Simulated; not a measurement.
# Energies of collinear orders in KFeF₃

KFeF₃, cubic, space group Pm3̄m (No. 221); a = 4.120 Å. Several collinear patterns were run to self-consistency, and a Heisenberg model was made from the exchange couplings of one of them. Level: PBEsol+U, with U = 4.5 eV on Fe d.

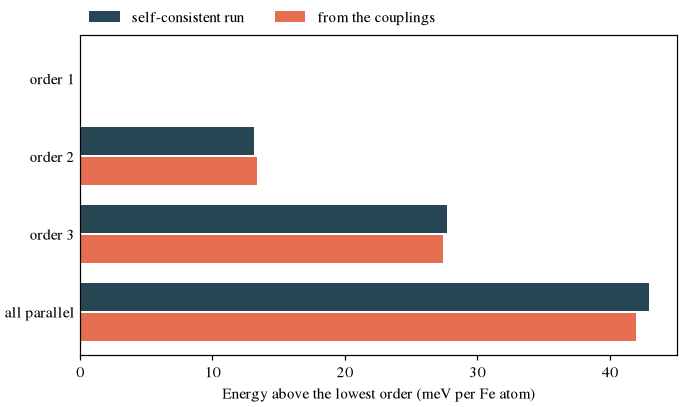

The table tells how many Fe neighbours at a given distance are antiparallel, for the strongest couplings that tell these orders apart (J in meV). Turning one neighbour from parallel to antiparallel adds 2J to the energy per atom.

| order | of 6 at 4.12 Å (J = −3.50) | of 12 at 5.83 Å (J = −0.04) | self-consistent (meV) | from couplings (meV) |
| --- | --- | --- | --- | --- |
| order 1 | 6 | 0 | 0.00 | 0.00 |
| order 2 | 4 | 8 | 13.1 | 13.4 |
| order 3 | 2 | 8 | 27.7 | 27.4 |
| all parallel | 0 | 0 | 43.0 | 42.0 |

Of the four collinear orders, order 1 is lowest, 13.1 meV under order 2. By the couplings that comes mainly from the neighbours at 4.12 Å, of which 6 point the other way in order 1 and 4 in order 2. The parallel order costs the most, 43.0 meV. Other patterns weren't tried. The couplings were taken from small rotations of the moments in the lowest state alone, yet they place the other orders to within 0.98 meV. In experiment too, the crystal is an antiferromagnet.

Values given without a source come from calculations.

What the underlying runs cost (PBEsol+U, spin-polarised, KFeF3, cutoff 420 eV), all on 4 threads of Intel Xeon Platinum 8581C at 2.10GHz (Emerald Rapids), shared host:

| run | atoms | k-mesh | wall time |
| --- | --- | --- | --- |
| SCF | 5 | 8×8×8 | 68 s |
| SCF | 10 | 4×8×8 | 11 s |
| SCF | 10 | 8×8×4 | 14 s |
| SCF | 10 | 8×4×8 | 14 s |
| SCF, exchange couplings and bands, from a saved state | 10 | 4×8×8 | 9.1 min |

Each time is that of one step. Some steps read the files of earlier runs, which need not all be listed here.
